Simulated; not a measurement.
# Lattice vibrations of Bi₂Pd along high-symmetry lines

Froodite (Bi₂Pd) in the monoclinic space group C2/m, a = 12.685 Å, b = 4.248 Å, c = 5.668 Å and β = 102.9°. Frequencies computed with PBEsol from force constants that density-functional perturbation theory gave on 4 × 4 × 2 wavevectors (a plane-wave cutoff of 420 eV and 12 × 12 × 6 k-points), at the computed lattice constants. The density of states beside it is slightly smoothed.

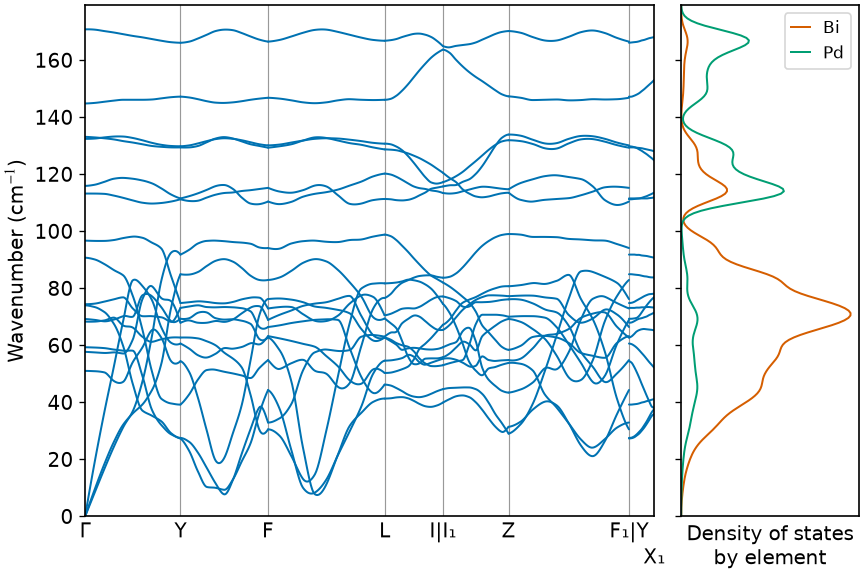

The primitive cell holds six atoms, which makes 18 branches: three acoustic ones and 15 optical ones. The highest frequency on these lines is 171 cm⁻¹, at Γ. Between 134 and 145 cm⁻¹ there are no modes; this gap parts the lower 16 branches from the upper 2 on these lines. The density of states peaks near 70.0 cm⁻¹; half of all modes lie below 76.0 cm⁻¹.

Run time: 63 s on 1 × NVIDIA GB200 with 16 threads of Arm Neoverse V2, shared host (DFPT phonons, PBEsol, Bi2Pd, 6 atoms, k-mesh 12×12×6, cutoff 420 eV, q-mesh 4×4×2).
